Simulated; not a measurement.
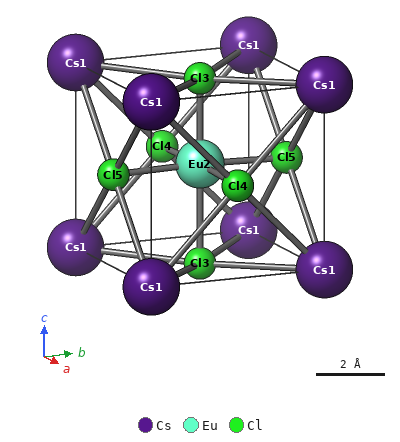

**Figure 1.** The input geometry (ball-and-stick view of the cell of the calculation, seen slightly off an axis; atoms are numbered from 1 in the order of the input). An atom can appear more than once, as a periodic image.

# Single-point calculation of CsEuCl3

- system: CsEuCl3 (P4mm, 5 atoms in the cell)
- method: DFT PBE+U, scalar-relativistic, plane waves, PAW, Ueff = 6 eV on Eu f, spin-polarised

The structure derives from an entry of the Crystallography Open Database. Figures and captions count atoms from 1; the log counts them from 0 in places.

### What the program printed
```
Cs: projections on atomic orbitals take those of the free atom [Kr 4d10] 5s2 5p6 6s1, of charge +0.00 (hamiltonian.pseudopotentials.projection_atoms); the dataset's partial waves leave at most 8.5e-6 of an orbital's norm unspanned inside its sphere
Eu: projections on atomic orbitals take those of the free atom [Kr 4d10] 4f7 5s2 5p6 5d0 6s2, of charge +0.00 (hamiltonian.pseudopotentials.projection_atoms); the dataset's partial waves leave at most 1.0e-3 of an orbital's norm unspanned inside its sphere
Cl: projections on atomic orbitals take those of the free atom [Ne] 3s2 3p5, of charge +0.00 (hamiltonian.pseudopotentials.projection_atoms); the dataset's partial waves leave at most 2.1e-7 of an orbital's norm unspanned inside its sphere
Engine: dft, x86_64-unknown-linux-gnu
Pseudopotentials: kind: paw
Pseudopotential: Cs, paw, valence charge 9, recommended cutoff 420 eV (normal), Cs.paw
Pseudopotential: Eu, paw, valence charge 17, recommended cutoff 420 eV (normal), Eu.paw
Pseudopotential: Cl, paw, valence charge 7, recommended cutoff 420 eV (normal), Cl.paw
Functional definition: PBE
  parameter kappa = 0.804
  parameter beta = 0.06672455060314922
  exchange = pbe_x(kappa = kappa, mu = beta*pi^2/3)
  correlation = pbe_c(beta = beta)
Crystal: 5 atoms, lattice volume = 177.212 Å³
Basis set: ecut = 420 eV, 3423 PW (Γ), exchange–correlation on 80×80×80 points (8 copies of the dense FFT grid, shifted against one another)
Bands: 33, of which v1, the nominal top of the filled ones, is band 24 counted from 1 (23 counted from 0)
Symmetry: 8 space group operations
Space group: P4mm (ITA 99), of the structure as read, at distance tolerance 5.6e-5 Å
Magnetic group: BNS 99.163 (UNI 823), of the structure as read, at distance tolerance 5.6e-5 Å
k-points: 18 of 64 (time reversal used)
Non-local potential: Cs, projectors of the file, l = 0: 3, l = 1: 2, l = 2: 2, l = 3: 2
Non-local potential: Eu, projectors of the file, l = 0: 3, l = 1: 2, l = 2: 2, l = 3: 3
Non-local potential: Cl, projectors of the file, l = 0: 2, l = 1: 2, l = 2: 2
PAW form: soft (Blöchl's): semilocal exchange-correlation on the pseudo side does not see the compensation charge
PAW one-centre angular grid: Cs, 194 points (default); XC on 64 Gauss nodes
PAW one-centre angular grid: Eu, 590 points (default); XC on 64 Gauss nodes
PAW one-centre angular grid: Cl, 110 points (default); XC on 64 Gauss nodes
Initial density: superposition of atomic densities (chi_scale 0.1, normalization cell, long waves kept (reshape's long-wave potential 0.01 eV rms))
Starting moments: Σ|m| = 7 μB on 1 of 5 sites
Initial wavefunctions: pseudopotential atomic-orbital guess
Functional: x = pbe(κ = 0.804, μ = 0.2195149727645171), c = pbe(β = 0.06672455060314922)
SCF iter   1: F=—  HF=-17685.911136 eV  |F-HF|=—  |Δ(HF+E_count)|=         —  Δρ=1.58e-1 (↑1.58e-1 ↓1.16e-1)  dr2=5.17e0  dr2_m=3.00e1  M=7.000 μB ∫|m|=7.323 μB  β_m=1.00  ethr=3.10e-3  ⟨swp⟩=9.6  Hψ=5995  notcnv=0
preconditioner: auto → Resta (q_TF=auto, 2.187 Å⁻¹)  ε∞=3.4  [insulator: Δε(μ)=4.014 eV  Ē_g=11.289 eV  σ=0.100 eV  W_gap=1.00  n_scr=26 (ndim 8)  ℏωp=17.6 eV  f_vac=0.010  D(μ)=0.00/eV (n_scr^D=0)  ε∞_Penn≈3.4]
spin=Collinear: Resta preconditioning applied to the charge; magnetization (m = ρ↑ − ρ↓) channel mixes plain (no charge-response kernel on spin).
SCF iter   2: F=—  HF=-17678.609545 eV  |F-HF|=—  |Δ(HF+E_count)|=    7.30e0  Δρ=2.84e-2 (↑2.84e-2 ↓1.38e-2)  dr2=1.52e0  dr2_m=5.80e-1  M=7.000 μB ∫|m|=7.170 μB  β_m=1.00  ethr=3.10e-3  ⟨swp⟩=3.2  Hψ=3216  notcnv=0  defer=78
SCF iter   3: F=—  HF=-17681.033815 eV  |F-HF|=—  |Δ(HF+E_count)|=    2.42e0  Δρ=5.66e-3 (↑5.66e-3 ↓3.96e-3)  dr2=3.13e-1  dr2_m=5.68e-3  M=7.000 μB ∫|m|=7.116 μB  β_m=1.00  ethr=3.10e-3  ⟨swp⟩=3.6  Hψ=2542  notcnv=0  defer=77
SCF iter   4: F=—  HF=-17683.588808 eV  |F-HF|=—  |Δ(HF+E_count)|=    2.55e0  Δρ=3.27e-3 (↑3.27e-3 ↓2.49e-3)  dr2=4.30e-2  dr2_m=5.82e-3  M=7.000 μB ∫|m|=7.102 μB  β_m=0.30  ethr=6.65e-4  ⟨swp⟩=3.9  Hψ=2906  notcnv=0  defer=78
SCF iter   5: F=—  HF=-17685.328122 eV  |F-HF|=—  |Δ(HF+E_count)|=    1.74e0  Δρ=3.20e-3 (↑1.09e-3 ↓3.20e-3)  dr2=1.26e-2  dr2_m=5.42e-3  M=7.000 μB ∫|m|=7.098 μB  β_m=0.30  ethr=9.15e-5  ⟨swp⟩=2.3  Hψ=2434  notcnv=0  defer=72
Mixer restart at iter 5: flushing history
spin-set hold released at iteration 5 (site moments contracting): the magnetisation degrees of freedom join the quasi-Newton model from the next iteration; the mixer history was flushed
SCF iter   6: F=—  HF=-17685.986694 eV  |F-HF|=—  |Δ(HF+E_count)|=   6.59e-1  Δρ=3.18e-3 (↑1.76e-3 ↓3.18e-3)  dr2=5.29e-3  dr2_m=9.09e-3  M=7.000 μB ∫|m|=7.094 μB  β_m=0.61  ethr=2.67e-5  ⟨swp⟩=2.5  Hψ=2336  notcnv=0  defer=72
SCF iter   7: F=—  HF=-17686.725668 eV  |F-HF|=—  |Δ(HF+E_count)|=   7.39e-1  Δρ=1.20e-3 (↑7.58e-4 ↓1.20e-3)  dr2=4.74e-4  dr2_m=1.51e-3  M=7.000 μB ∫|m|=7.089 μB  β_m=0.65  ethr=1.13e-5  ⟨swp⟩=3.0  Hψ=2648  notcnv=0  defer=72
SCF iter   8: F=—  HF=-17686.729690 eV  |F-HF|=—  |Δ(HF+E_count)|=   4.02e-3  Δρ=8.65e-4 (↑8.65e-4 ↓3.86e-4)  dr2=4.23e-4  dr2_m=6.23e-4  M=7.000 μB ∫|m|=7.088 μB  β_m=0.69  ethr=1.01e-6  ⟨swp⟩=2.4  Hψ=2089  notcnv=0  defer=72
SCF iter   9: F=—  HF=-17686.729725 eV  |F-HF|=—  |Δ(HF+E_count)|=   3.48e-5  Δρ=1.72e-4 (↑5.76e-5 ↓1.72e-4)  dr2=3.10e-5  dr2_m=1.87e-5  M=7.000 μB ∫|m|=7.089 μB  β_m=0.69  ethr=9.00e-7  ⟨swp⟩=2.1  Hψ=1912  notcnv=0  defer=72
SCF iter  10: F=—  HF=-17686.729750 eV  |F-HF|=—  |Δ(HF+E_count)|=   2.45e-5  Δρ=4.96e-5 (↑1.95e-5 ↓4.96e-5)  dr2=4.63e-6  dr2_m=1.39e-6  M=7.000 μB ∫|m|=7.090 μB  β_m=0.84  ethr=6.59e-8  ⟨swp⟩=2.4  Hψ=1967  notcnv=0  defer=72
SCF iter  11: F=—  HF=-17686.729754 eV  |F-HF|=—  |Δ(HF+E_count)|=   4.88e-6  Δρ=5.39e-6 (↑5.39e-6 ↓4.06e-6)  dr2=1.49e-7  dr2_m=1.62e-8  M=7.000 μB ∫|m|=7.090 μB  β_m=0.92  ethr=9.85e-9  ⟨swp⟩=2.0  Hψ=1791  notcnv=0  defer=72
iter 12 met the thresholds in force, and the SCF goes on: an eigenvalue changes by 0.09 meV, over its tolerance of 0.06 meV (output.eigenvalues, Limitations)
SCF iter  12: F=-17686.729755 eV  HF=-17686.729755 eV  |F-HF|=1.47e-8  |Δ(HF+E_count)|=   2.30e-7  Δρ=1.26e-6 (↑1.26e-6 ↓1.26e-6)  dr2=1.69e-8  dr2_m=2.95e-10  M=7.000 μB ∫|m|=7.090 μB  β_m=0.96  ethr=2.13e-10  ⟨swp⟩=18.2  Hψ=8057  notcnv=0
iter 13 met the thresholds in force, and the SCF goes on: an eigenvalue changes by 0.07 meV, over its tolerance of 0.05 meV (output.eigenvalues, Limitations)
SCF iter  13: F=-17686.729755 eV  HF=-17686.729755 eV  |F-HF|=2.51e-10  |Δ(HF+E_count)|=   1.94e-8  Δρ=6.53e-7 (↑6.53e-7 ↓2.71e-7)  dr2=1.28e-9  dr2_m=1.09e-10  M=7.000 μB ∫|m|=7.090 μB  β_m=1.00  ethr=3.60e-11  ⟨swp⟩=3.3  Hψ=4106  notcnv=0
Mixer restart at iter 13: flushing history
SCF iter  14: F=-17686.729755 eV  HF=-17686.729755 eV  |F-HF|=1.66e-9  |Δ(HF+E_count)|=  8.00e-10  Δρ=5.21e-7 (↑5.21e-7 ↓3.30e-7)  dr2=1.70e-9  dr2_m=4.13e-11  M=7.000 μB ∫|m|=7.090 μB  ethr=2.73e-12  ⟨swp⟩=1.9  Hψ=3726  notcnv=0
SCF 1 converged in 14 iterations: F = -17686.729755 eV  dr2 = 1.70e-9
  greatest PAW one-centre occupation: 1.000 electrons in one spin orbital (limit 2), on the Eu atom at site 1 (counted from 0), in its partial waves of l = 0
```

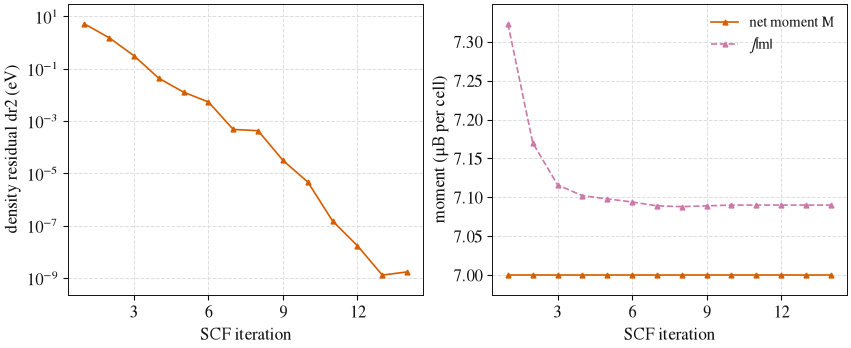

**Figure 2.** Convergence of the self-consistent field: density residual dr2 and magnetic moment against the SCF iteration. The residual falls almost steadily, with no more than small rises. The net moment stays at 7.0 μB per cell.

```
SCF converged after 14 iterations
an eigenvalue changed by more than its tolerance at an iteration that met the thresholds in force, so the SCF went on 2 times, its first undamped step at iteration 13: the last check found none over its tolerance
Magnetization: 7.0000 μB (27.0000 up, 20.0000 down)
Absolute magnetization: 7.0897 μB (∫|ρ↑−ρ↓|, with the PAW one-centre terms)
Spin contamination: 0.0064 ħ² per cell (⟨S²⟩ above its minimum at these occupations)
Per-site moments (μB) at R_I (Å): [(0.0011911759157273456, 1.636449069705824), (6.775578056682753, 1.0743986534242498), (-0.013454195247019145, 1.0743986534242498), (-0.012109443108550338, 1.15669079794226), (-0.012109443108549597, 1.15669079794226)]
Free energy (F): -17686.729755 eV
Harris-Foulkes:  -17686.729755 eV  (|F-HF|=1.66e-9)
Internal energy: -17686.729755 eV  (E = F + TS)
E sigma→0 (E₀):  -17686.729755 eV
Fermi energy:    5.621868 eV
--- Per-component energies (eV) ---
  E_band       = -212.657102
  E_kinetic    = 978.759109
  E_local      = -3918.436271  (includes V_loc(G=0)·N_el)
  E_nonlocal   = 597.415198
  E_hartree    = 1543.892199
  E_xc         = -674.356987
  E_vxc        = -697.176640  (∫ρ·V_xc dr)
  E_hubbard    = 0.097011  (on-site DFT+U / exact-exchange correction)
  E_vhub       = -20.824210  (the Hubbard potential's part of the band-sum identity)
  E_paw        = -13437.429515  (= ΣΔE_a)
  E_vpaw       = -240.179739  (= ΣTr[D̂ρ^β])
  E_aug_tail   = 0.000267  (compensation charges beyond the density's cutoff)
  E_ewald      = -2776.670766
  E_smearing   = -0.000000  (= −TS)
  E_closure    = 0.000000  (closes the sum)
  Σ components = -17686.729755   (vs F -17686.729755, Δ=0.00e0)
--- Forces (eV/Å), atoms counted from 1 ---
  atom   1  Cs    -0.00000000    -0.00000000    -0.00175749
  atom   2  Eu    -0.00000000    -0.00000000    -1.13461458
  atom   3  Cl     0.00000000    -0.00000000     1.30191139
  atom   4  Cl    -0.00000000    -0.00000000    -0.08276776
  atom   5  Cl    -0.00000000     0.00000000    -0.08276776
  max |Σ_I F_I| component: 3.81e-6 eV/Å
--- Stress (GPa, compression-positive) ---
        1.237937       0.000000       0.000000
        0.000000       1.237937       0.000000
        0.000000       0.000000       2.232732
  P = ⅓ Tr σ = 1.5695 GPa (15.695 kbar)
--- Band table (eV; the first three rows and the last of 36) ---
  k-point 0 ↑: bands = ["-34.8845", "-17.0992", "-13.9692", "-13.8731", "-13.8731", "-10.4625", "-10.2591", "-10.2424", "-3.9002", "-3.9002", "-3.8980", "1.0993", "1.0993", "1.1036", "1.5445", "1.5445", "1.5913", "1.6432", "1.6688", "1.6688", "3.6660", "3.8054", "3.8082", "3.8082", "4.0320", "4.0320", "4.0321", "7.2083", "7.5853", "7.6197", "7.6197", "8.5139", "8.5365"]
  k-point 1 ↑: bands = ["-34.8844", "-17.0984", "-14.0362", "-13.8726", "-13.8726", "-10.4228", "-10.2580", "-10.1238", "-3.8931", "-3.8931", "-3.8924", "0.7715", "1.1194", "1.1194", "1.4090", "1.4736", "1.4736", "1.5331", "1.6450", "1.6450", "3.6624", "3.7527", "3.7527", "3.8061", "3.8694", "3.9972", "3.9972", "7.6937", "7.8239", "8.1688", "8.1688", "8.9034", "8.9131"]
  k-point 2 ↑: bands = ["-34.8843", "-17.0975", "-14.0995", "-13.8721", "-13.8721", "-10.4095", "-10.2569", "-9.9786", "-3.8866", "-3.8860", "-3.8860", "0.3953", "1.1490", "1.1490", "1.2541", "1.3945", "1.3945", "1.4769", "1.6205", "1.6205", "3.6587", "3.6951", "3.6951", "3.7777", "3.8070", "3.9787", "3.9787", "7.8220", "8.7838", "8.9215", "8.9215", "8.9734", "9.4247"]
  k-point 17 ↓: bands = ["-31.7527", "-17.0929", "-12.1857", "-12.0634", "-12.0634", "-9.5763", "-9.5763", "-9.5474", "-3.9619", "-3.9619", "-3.9554", "0.0696", "0.7346", "0.7466", "0.9191", "0.9191", "0.9437", "2.0856", "2.0856", "2.1211", "8.9550", "8.9811", "8.9811", "9.3433", "10.9642", "10.9642", "10.9684", "11.0186", "11.0189", "12.5333", "12.5333", "12.7316", "12.9715"]
Occupation matrices written to [file]
--- Löwdin populations: 5 sites ---
  site symbol       q [e]    m [muB]
     0     Cs      8.1317     0.0003
     1     Eu     16.6635     7.0279
     2     Cl      7.3606    -0.0142
     3     Cl      7.3764    -0.0136
     4     Cl      7.3764    -0.0136
  spilling = 0.001946 (of n_electrons = 47.000000)
--- Occupation matrices: 1 shell (run DFT+U table (all-electron-ortho-atomic); ε = 3.04e-5) ---
  Eu1 f_4F: site group C4v (4mm)
  Eu1 f_4F up     Tr n = 6.9868  λ = 0.997 0.997 0.997 0.999 0.999 0.999 0.999  [z3 1.00 (T1u 1.00) A1(1.00) | 2× x(x2-3y2) 0.29 (T1u 1.00) E(1.00) | 2× xz2 0.29 (T2u 1.00) E(1.00) | z(x2-y2) 1.00 (T2u 1.00) B1(1.00) | xyz 1.00 (A2u 1.00) B2(1.00)]
  Eu1 f_4F dn     Tr n = 0.0193  λ = 0.000 0.002 0.002 0.002 0.005 0.005 0.005  [xyz 1.00 (A2u 1.00) B2(1.00) | z(x2-y2) 1.00 (T2u 1.00) B1(1.00) | 2× xz2 0.29 (T2u 1.00) E(1.00) | 2× x(x2-3y2) 0.29 (T1u 1.00) E(1.00) | z3 1.00 (T1u 1.00) A1(1.00)]
  Tr n, λ and their labels are of the run-group-symmetrised matrices; stabiliser: 8 of 16 elements of G0×{1,Θ} (closed), max defect 4.0e-15 at τ = 6.5e-6
```

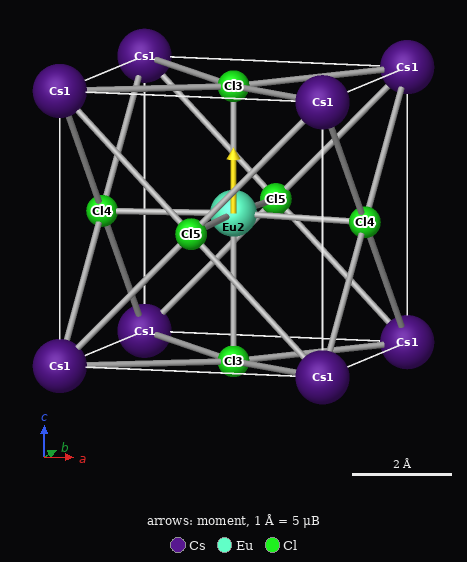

**Figure 3.** Magnetic moments of the sites as yellow arrows (ball-and-stick view of the cell of the calculation, seen slightly off an axis; atoms are numbered from 1 in the order of the input); small moments hardly show. The run is collinear, so the axis drawn is arbitrary. Site moments: Eu2 (6.78 μB). They are counted near the atoms and needn't add up to the moment of the cell.

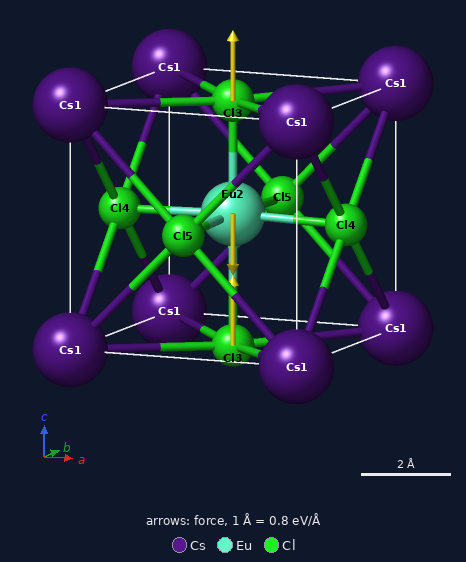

**Figure 4.** Forces on the atoms as yellow arrows (ball-and-stick view of the cell of the calculation, seen slightly off an axis; atoms are numbered from 1 in the order of the input); the smallest are left out. The largest act on Cl3 (1.30 eV/Å); Eu2 (1.13 eV/Å). The geometry is not a stationary point of this energy.

This output came from the following input.

### Input
```yaml
crystal:
  lattice:
    - [5.60656539, 0.0, 0.0]
    - [0.0, 5.60656539, 0.0]
    - [0.0, 0.0, 5.63766839]
  atoms:
    - { symbol: Cs, position: [0.0, 0.0, 0.0] }
    - { symbol: Eu, position: [0.5, 0.5, 0.512], spin: 7.0 }
    - { symbol: Cl, position: [0.5, 0.5, 0.974] }
    - { symbol: Cl, position: [0.0, 0.5, 0.5] }
    - { symbol: Cl, position: [0.5, 0.0, 0.5] }
basis:
  ecutwfc: 420
kpoints:
  mp_grid: { grid: [4, 4, 4] }
hamiltonian:
  xc: pbe
  hubbard: { sites: [{ species: Eu, l: f, u_eff: 6.0 }] }
scf:
  occupations: { method: gaussian, width: 0.1 }
  lower_state_search: "off"
output:
  forces: true
  stress: true
  eigenvalues: true
  populations: true
  hubbard: { sites: [{ species: Eu, l: f }] }
magnetization:
  spin_polarized: true
```

Command:
```bash
dft run input.yaml --threads 8 --pin off --max-ram 14336MiB --backend cpu --events-out ev --progress --plain --runs-dir out
```

### Key numbers

| quantity | value |
| --- | --- |
| outcome | converged |
| space group (tolerance 0.01 Å) | P4mm (99) |
| electrons treated | 47 |
| free energy | −17686.7298 eV |
| Fermi energy | 5.622 eV |
| gap on the k-point mesh | 3.18 eV |
| net moment of the cell | 7.00 μB |
| integrated absolute moment | 7.09 μB |
| pressure | 1.57 GPa |
| largest force (length of the vector) | 1.302 eV/Å |
| hardware | 8 threads of AMD EPYC (Zen 5), 32 GiB of memory available, shared host |
| wall time | 2.6 s (CPU time 18 s) |
| peak memory | 0.85 GiB |

### Notes

The electronic state found may not be the lowest one. DFT+U on an f shell has many self-consistent states, and spin–orbit coupling is left out here.
